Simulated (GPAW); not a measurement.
# Quasiparticle gap of NaNbSe2 (P6_3/mmc) in GPAW

How does a plane-wave GW calculation on NaNbSe2 (P6_3/mmc) run from the first input to the gap?

Calculated with GPAW 26.7.0; LDA and many-body steps on it, plane waves.

**1. Set-up**

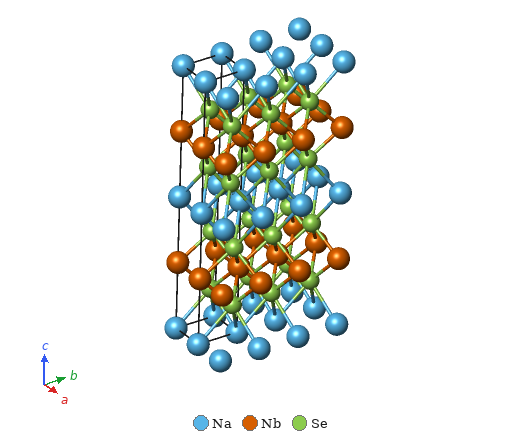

The starting structure, seen slightly off an axis (sodium blue, niobium orange, selenium green). 2×3×1 cells are drawn. Bonds to atoms that aren't drawn are left out. Some periodic images of atoms are drawn too.

The cell and positions come from the Crystallography Open Database and are kept as given unless a step says otherwise.

**2. Ground state**

This step: GPAW 26.7.0; DFT, LDA, plane waves, PAW.

The ground-state density comes first.

run.py reads:

```python
import json
import numpy as np
from gpaw.mpi import world
from ase import Atoms
from gpaw import GPAW, PW, FermiDirac

atoms = Atoms(['Na', 'Na', 'Nb', 'Nb', 'Se', 'Se', 'Se', 'Se'],
    cell=[[3.4760000000, 0.0000000000, 0.0000000000],
      [-1.7380000000, 3.0103043036, 0.0000000000],
      [0.0000000000, 0.0000000000, 15.3660000000]],
    scaled_positions=[[0.0000000000, 0.0000000000, 0.0000000000],
      [0.0000000000, 0.0000000000, 0.5000000000],
      [0.0000000000, 0.0000000000, 0.2500000000],
      [0.0000000000, 0.0000000000, 0.7500000000],
      [0.3333333333, 0.6666666667, 0.1410000000],
      [0.6666666667, 0.3333333333, 0.6410000000],
      [0.3333333333, 0.6666666667, 0.3590000000],
      [0.6666666667, 0.3333333333, 0.8590000000]],
    pbc=(True, True, True))
calc = GPAW(mode=PW(450),
    xc='LDA',
    kpts={'size': (6, 6, 2), 'gamma': True},
    occupations=FermiDirac(0.001),
    nbands=-10,
    convergence={'density': 1e-6, 'bands': -3},
    maxiter=100,
    txt='gs.txt')
atoms.calc = calc
res = {'energy': atoms.get_potential_energy()}
kpts = calc.get_ibz_k_points()
res['kpts'] = kpts
res['eigenvalues'] = [calc.get_eigenvalues(kpt=k) for k in range(len(kpts))]
res['n_electrons'] = calc.get_number_of_electrons()
calc.write('gs.gpw')

if world.rank == 0:
    with open('result.json', 'w') as f:
        json.dump(res, f, default=lambda x: x.tolist())
```

Command:

```console
$ mpirun -n 4 gpaw python run.py
```

Numbers of over 12 decimals in the logs are rounded to 6 here.

Log:

```text
__  _  _
 | _ |_)|_||  |
 |__||  | ||/\| - 26.7.0

Input parameters:
  mode=PW(ecut=450.000000),
  convergence={'density': 1e-06, 'bands': -3},
  kpts=MonkhorstPack(size=(6, 6, 2), gamma=True),
  maxiter=100,
  nbands=-10,
  occupations=Occupations(name='fermi-dirac', width=0.001, fixmagmom=False),
  xc=XC(name='LDA')
  [... matrices ...]
Diagonalizing LCAO Hamiltonian
Converting LCAO to pw mode

            Se

       Nb

            Se

       Na
         Se

       NbSe

       Na

Atoms  # Å, Bohr magnetons
|   | symbol |         x |        y |         z |    initial magnetic moments |
| 0 |     Na |  0.000000 | 0.000000 |  0.000000 | ( 0.0000,  0.0000,  0.0000) |
| 1 |     Na |  0.000000 | 0.000000 |  7.683000 | ( 0.0000,  0.0000,  0.0000) |
| 2 |     Nb |  0.000000 | 0.000000 |  3.841500 | ( 0.0000,  0.0000,  0.0000) |
| 3 |     Nb |  0.000000 | 0.000000 | 11.524500 | ( 0.0000,  0.0000,  0.0000) |
| 4 |     Se | -0.000000 | 2.006870 |  2.166606 | ( 0.0000,  0.0000,  0.0000) |
| 5 |     Se |  1.738000 | 1.003435 |  9.849606 | ( 0.0000,  0.0000,  0.0000) |
| 6 |     Se | -0.000000 | 2.006870 |  5.516394 | ( 0.0000,  0.0000,  0.0000) |
| 7 |     Se |  1.738000 | 1.003435 | 13.199394 | ( 0.0000,  0.0000,  0.0000) |

Unit cell  # Å
| periodic |         x |        y |         z |   lengths |     angles |
|      yes |  3.476000 | 0.000000 |  0.000000 |  3.476000 |  90.000000 |
|      yes | -1.738000 | 3.010304 |  0.000000 |  3.476000 |  90.000000 |
|      yes |  0.000000 | 0.000000 | 15.366000 | 15.366000 | 120.000000 |

Number of symmetries: 12
Symmetry operations  # r_c * U_cc + t_c -> r_c
|    | kind |            matrix            |
|  0 |  σ   |  1, 1, 0,  0,-1, 0,  0, 0, 1 |
|  1 |  S6  |  1, 1, 0, -1, 0, 0,  0, 0,-1 |
|  2 |  E   |  1, 0, 0,  0, 1, 0,  0, 0, 1 |
|  3 |  C2  |  1, 0, 0, -1,-1, 0,  0, 0,-1 |
|  4 |  C2  |  0, 1, 0,  1, 0, 0,  0, 0,-1 |
|  5 |  C3  |  0, 1, 0, -1,-1, 0,  0, 0, 1 |
|  6 |  S6  |  0,-1, 0,  1, 1, 0,  0, 0,-1 |
|  7 |  σ   |  0,-1, 0, -1, 0, 0,  0, 0, 1 |
|  8 |  σ   | -1, 0, 0,  1, 1, 0,  0, 0, 1 |
|  9 |  i   | -1, 0, 0,  0,-1, 0,  0, 0,-1 |
| 10 |  C3  | -1,-1, 0,  1, 0, 0,  0, 0, 1 |
| 11 |  C2  | -1,-1, 0,  0, 1, 0,  0, 0,-1 |

BZ-sampling:
  Number of BZ points: 72
  Number of IBZ points: 14

  Monkhorst-Pack size: [6, 6, 2]
  Monkhorst-Pack shift: [0.083333, 0.083333, 0.25]

K-points  # in reciprocal-cell coordinates
|     |                                coordinates |     weight |
|   0 | (  0.00000000,   0.00000000,   0.00000000) | 0.01388889 |
|   1 | (  0.00000000,   0.00000000,   0.50000000) | 0.01388889 |
|   2 | (  0.16666667,   0.00000000,   0.00000000) | 0.08333333 |
|   3 | (  0.16666667,   0.00000000,   0.50000000) | 0.08333333 |
|   4 | (  0.33333333,  -0.16666667,   0.00000000) | 0.08333333 |
|   5 | (  0.33333333,  -0.16666667,   0.50000000) | 0.08333333 |
|   6 | (  0.33333333,   0.00000000,   0.00000000) | 0.08333333 |
|   7 | (  0.33333333,   0.00000000,   0.50000000) | 0.08333333 |
|   8 | (  0.33333333,   0.33333333,   0.00000000) | 0.02777778 |
|   9 | (  0.33333333,   0.33333333,   0.50000000) | 0.02777778 |
| ... |                                            |            |
|  13 | (  0.50000000,   0.50000000,   0.50000000) | 0.04166667 |

Plane wave coefficients: 3534
Cutoff: 450.000000 eV

Spin-components: 1 (collinear spins)
Bands:           42
Projectors:      42
Spin-degeneracy: 2
Datatype:        complex128

  Storage: CPU
  Wave functions: 32_335_296 bytes (8_083_824 per core)
  Projectors: 25_406_304 bytes (6_351_576 per core)
  [... matrices ...]
Parallelization:
  kpt:    4
  domain: 1
  band:   1

Density:
  Valence electrons: 64.0
  Components: 1
  Grid points: [18 18 80]
  Charge: 0.0  # |e|

Potential:
  Grid points: [18 18 80]

species:
  Na:
    name:    Sodium
    Z:       11.0
    valence: 7
    core:    4
    charge:  0.0  # [|e|]
    compensation charges:
      type: gauss
      rc: 0.37  # [Å]
      lmax: 2
    cutoffs:
      filter: 2.17  # [Å]
      core: 2.59  # [Å]
    projectors
    | kind |    occ | energy [eV] | rcut [Å] |
    |   3s |  1.000 |      -2.819 |    1.201 |
    |   2p |  6.000 |     -28.826 |    1.217 |
    |   3p |  0.000 |      -0.774 |    1.217 |
    |    s |        |      24.392 |    1.201 |
    |    d |        |       0.000 |    1.238 |

    Using partial waves for Na as LCAO basis

  Nb:
    name:    Niobium
    Z:       41.0
    valence: 13
    core:    28
    charge:  0.0  # [|e|]
    compensation charges:
      type: gauss
      rc: 0.40  # [Å]
      lmax: 2
    cutoffs:
      filter: 2.35  # [Å]
      core: 1.51  # [Å]
    projectors
    | kind |    occ | energy [eV] | rcut [Å] |
    |   4s |  2.000 |     -58.430 |    1.323 |
    |   5s |  1.000 |      -4.193 |    1.323 |
    |   4p |  6.000 |     -34.616 |    1.323 |
    |   5p |  0.000 |      -1.221 |    1.323 |
    |   4d |  4.000 |      -3.208 |    1.244 |
    |    d |        |      24.003 |    1.244 |

    Using partial waves for Nb as LCAO basis

  Se:
    name:    Selenium
    Z:       34.0
    valence: 6
    core:    28
    charge:  0.0  # [|e|]
    compensation charges:
      type: gauss
      rc: 0.27  # [Å]
      lmax: 2
    cutoffs:
      filter: 1.77  # [Å]
      core: 2.67  # [Å]
    projectors
    | kind |    occ | energy [eV] | rcut [Å] |
    |   4s |  2.000 |     -17.472 |    0.847 |
    |   4p |  4.000 |      -6.656 |    1.005 |
    |    s |        |       9.739 |    0.847 |
    |    p |        |      20.555 |    1.005 |
    |    d |        |       0.000 |    0.847 |

    Using partial waves for Se as LCAO basis

Reference energy: -480457.171768  # eV

eigensolver:
  PPCG
  Converge bands: -3
  niter=2

density mixing:
  MSR1-Mixer
  Pratt-step length: 0.05
  Maximum mixing coefficient: 0.75
  Old densities: 10
  SVD Regularization: 0.005
  Good broyden scale: 1.0
  Trust region scale: 1.0
  Backstep threshold: 4.0
  History deletion threshold: 6.0
  Fourier metric: weight=20.0, sigma=0.015

occupation numbers:
  Fermi-Dirac:
    width: 0.0010  # eV

poisson solver:
  ecut: 3600.000000  # eV

xc functional:
  name: None

Initialization done in: 1.460 s

convergence criteria:
- Maximum integral of absolute [dens]ity change: 1e-06 electrons / valence electron
- Maximum [total energy] change in last 3 cyles: 0.0005 eV / valence electron
- Maximum integral of absolute [eigenst]ate change: 4e-08 eV^2 / valence electron
maximum number of iterations: 100

SCF iterations
|iter     |     time |      energy | eigst |  dens |
|iter:   1|  |  -53.579543 | +0.51 |       |
|iter:   2|  |  -52.865719 | -0.87 | -1.07 |
|iter:   3|  |  -51.176666 | -0.68 | -1.14 |
|iter:   4|  |  -51.065835 | -1.29 | -1.55 |
|iter:   5|  |  -51.060154 | -2.05 | -1.89 |
|iter:   6|  |  -51.046409c| -2.76 | -2.09 |
|iter:   7|  |  -51.046401c| -3.69 | -3.08 |
|iter:   8|  |  -51.046394c| -4.56 | -3.58 |
|iter:   9|  |  -51.046395c| -5.10 | -4.22 |
|iter:  10|  |  -51.046395c| -5.57 | -4.97 |
|iter:  11|  |  -51.046395c| -5.98 | -5.48 |
|iter:  12|  |  -51.046395c| -6.37 | -6.06c|
|iter:  13|  |  -51.046395c| -6.73 | -6.58c|
|iter:  14|  |  -51.046395c| -7.02 | -7.11c|
|iter:  15|  |  -51.046395c| -7.21 | -6.82c|
|iter:  16|  |  -51.046395c| -7.71c| -7.56c|

Converged in 16 steps
SCF loop duration: 15.668 s (0.979 s/step)
Energy contributions relative to reference atoms: (reference = -480457.171768)
  [... matrices ...]
Energy contributions:
  Kinetic:          38.261490
  Coulomb:         -45.221683
  Zero:             -0.373722
  External:          0.000000
  Xc:              -43.712480
  Entropy:          -0.000000
  Spinorbit:         0.000000
  ----------------------------
  Free energy:     -51.046395
  Extrapolated:    -51.046395

dipole moment: (-16.009305, -27.728930, -14.477155)  # |e|*Ang

Fermi level: 7.428
Eigenvalues  # (at kpt = [0.000, 0.000, 0.000])
| band index |      eig [eV] | occ [0-2] |
|          0 |       -48.068 |     2.000 |
|        ... |               |           |
|         24 |         4.650 |     2.000 |
|         25 |         4.650 |     2.000 |
|         26 |         5.452 |     2.000 |
|         27 |         5.452 |     2.000 |
|         28 |         5.469 |     2.000 |
|         29 |         5.469 |     2.000 |
|         30 |         6.011 |     2.000 |
|         31 |         7.043 |     2.000 |
|         32 |         9.204 |     0.000 |
[...]
|         36 |         9.285 |     0.000 |
|         37 |         9.285 |     0.000 |
|         38 |         9.342 |     0.000 |
|         39 |         9.342 |     0.000 |
|        ... |               |           |
|         41 |        10.532 |     0.000 |

Gap: 0.415 eV
Transition (v -> c):
  (s=0, k=9, n=31, [0.33, 0.33, 0.50]) -> (s=0, k=4, n=32, [0.33, -0.17, 0.00])
Direct/indirect transitions are different
Direct gap: 1.150 eV
Transition at: (s=0, k=4, n=31, [0.33, -0.17, 0.00])
# Writing to gs.gpw (mode='')
  [... matrices ...]
```

Run time: 19 s. Hardware: 4 MPI ranks of Arm Neoverse V2, shared host; peak memory 0.86 GiB.

Numbers from this step:

| Item | Value |
| --- | --- |
| total energy | -51.0464 eV |
| gap | 0.4148 eV |
| k of the valence top | 0.3333, 0.3333, 0.5 |
| k of the conduction bottom | 0.3333, -0.1667, 0 |
| least direct gap | 1.150 eV |

The gap is indirect, with the least direct gap 0.74 eV higher.

**3. Empty states on the mesh, 3×3×1 mesh, 375 bands**

The sums over transitions need many empty states on a uniform mesh; this step solves for them.

run.py reads:

```python
import json
import numpy as np
from gpaw.mpi import world
from gpaw import GPAW

calc = GPAW('gs.gpw').fixed_density(kpts={'size': (3, 3, 1), 'gamma': True},
    parallel={'domain': 1, 'band': 1},
    txt='nscf.txt')
calc.diagonalize_full_hamiltonian(nbands=375)
calc.write('full.gpw', mode='all')
res = {}
kpts = calc.get_ibz_k_points()
res['kpts'] = kpts
res['eigenvalues'] = [calc.get_eigenvalues(kpt=k) for k in range(len(kpts))]
res['n_electrons'] = calc.get_number_of_electrons()

if world.rank == 0:
    with open('result.json', 'w') as f:
        json.dump(res, f, default=lambda x: x.tolist())
```

Command:

```console
$ mpirun -n 3 gpaw python run.py
```

Log:

```text
Diagonalizing LCAO Hamiltonian
Converting LCAO to pw mode
convergence criteria:
- Maximum integral of absolute [eigenst]ate change: 4e-08 eV^2 / valence electron
maximum number of iterations: 100

SCF iterations
|iter     |     time |      energy | eigst |  dens |
|iter:   1|  |             | +0.05 |       |
|iter:   2|  |             | -1.19 |       |
|iter:   3|  |             | -2.14 |       |
[...]
|iter:  11|  |             | -6.89 |       |
|iter:  12|  |             | -7.33 |       |
|iter:  13|  |             | -7.63c|       |
SCF steps: 13
  __  _  _
 | _ |_)|_||  |
 |__||  | ||/\| - 26.7.0

Input parameters:
  mode=PW(ecut=450.000000),
  convergence={'density': 1e-06, 'bands': -3},
  gpts=array([18, 18, 80]),
  kpts=MonkhorstPack(size=(3, 3, 1), gamma=True),
  maxiter=100,
  nbands=42,
  occupations=Occupations(name='fermi-dirac', width=0.001, fixmagmom=False),
  parallel={'domain': 1, 'band': 1},
  xc=XC(name='LDA')
Matrix size: 3437x3437
# Writing to full.gpw (mode='all')
  [... matrices ...]

timing:  # [seconds]
  Total: 36.560  # ━━━━━━━━━━━━━━━━━━━━━━━━━━━━━━━━━━━━━━━━━━━━━━━━━━━━━━━━━━
```

It took 42 s on 3 MPI ranks; peak memory 2.9 GiB; 2.1 min of CPU time.

This step gave:

| Item | Value |
| --- | --- |
| gap | 0.9695 eV |
| k of the valence top | 0.3333, 0.3333, 0 |
| k of the conduction bottom | 0.3333, 0, 0 |
| least direct gap | 1.503 eV |
| k points computed | 3 |
| lowest point of the top converged band, above the valence top | 85.2478 eV |

On this mesh the gap is 0.969 eV. The earlier step found 0.415 eV, so this mesh misses an edge.

[end of part 1 of 2]

[Paths, hosts, dates, memory and timing lines, banners, echoed tables and standing remarks are left out of the program output.]

[Logs are printed without paths, hosts, clocks, repeated set-up lines and the standing remarks that a program may print on its own settings, such as how far it seeks lower states.]

[Runs of the session that timed out or met a known fault of the program may be left out.]

[Hosts, paths, dates, database ids (printed as entryN), source tags and the programs' standing remarks are cut or masked in the printed files.]
